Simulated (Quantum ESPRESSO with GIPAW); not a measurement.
# NMR shielding of MgF₂ under strain

MgF₂ (space group Pnnm, No. 58). GIPAW with PBEsol, as programmed for Quantum ESPRESSO, gave the shielding tensors, with the atoms relaxed in each cell. The cell was strained equally along all axes, from −2.0 to 2.0 %. Lines are parabolas through the points.

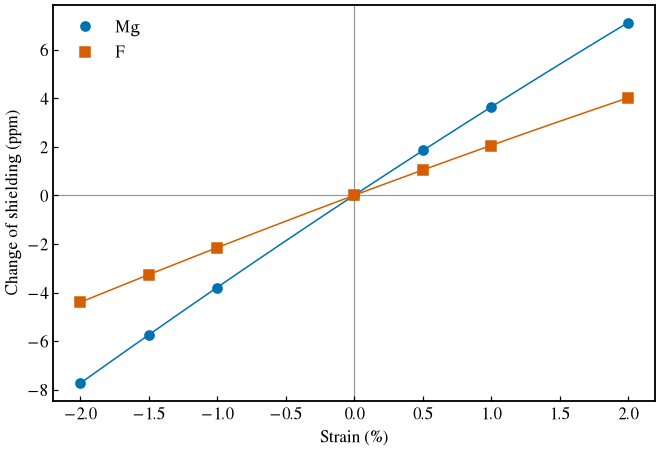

| strain (%) | mean bond at Mg (Å) | Mg (ppm) | F (ppm) |
| --- | --- | --- | --- |
| −2.0 | 1.979 | 555.4 | 346.8 |
| −1.5 | 1.989 | 557.4 | 347.9 |
| −1.0 | 1.999 | 559.4 | 349.0 |
| 0.0 | 2.019 | 563.2 | 351.2 |
| 0.5 | 2.029 | 565.0 | 352.2 |
| 1.0 | 2.038 | 566.8 | 353.2 |
| 2.0 | 2.058 | 570.3 | 355.2 |

Mg moves more, by 3.7 ppm for 1 % of strain near zero. Its mean bond grows from 1.979 to 2.058 Å over the series, so a bond longer by 0.01 Å goes with 1.89 ppm of shielding. The shift changes the opposite way, as it counts down from a reference: δ = σ(reference) − σ. Zero strain is the given cell, which needn't be this functional's own rest cell. This is not the usual form of MgF₂, which has the space group P4₂/mnm.

Values given without a source come from calculations.

Wall times in the study that this comes from, which may hold more runs than are used here (PBEsol, MgF2, 6 atoms, k-mesh 4×4×6, cutoff 65 Ry), all on 4 MPI ranks of Arm Neoverse V1, shared host:

| program | run | runs | wall time |
| --- | --- | --- | --- |
| Quantum ESPRESSO's pw.x | SCF | 7 | 17 to 18 s each |
| Quantum ESPRESSO's gipaw.x | NMR shieldings | 7 | 6.2 to 6.5 min each |

Each time is that of one step. Some steps read the files of earlier runs, which need not all be listed here.

[This study's Quantum ESPRESSO runs used a patched development version (8.0dev).]
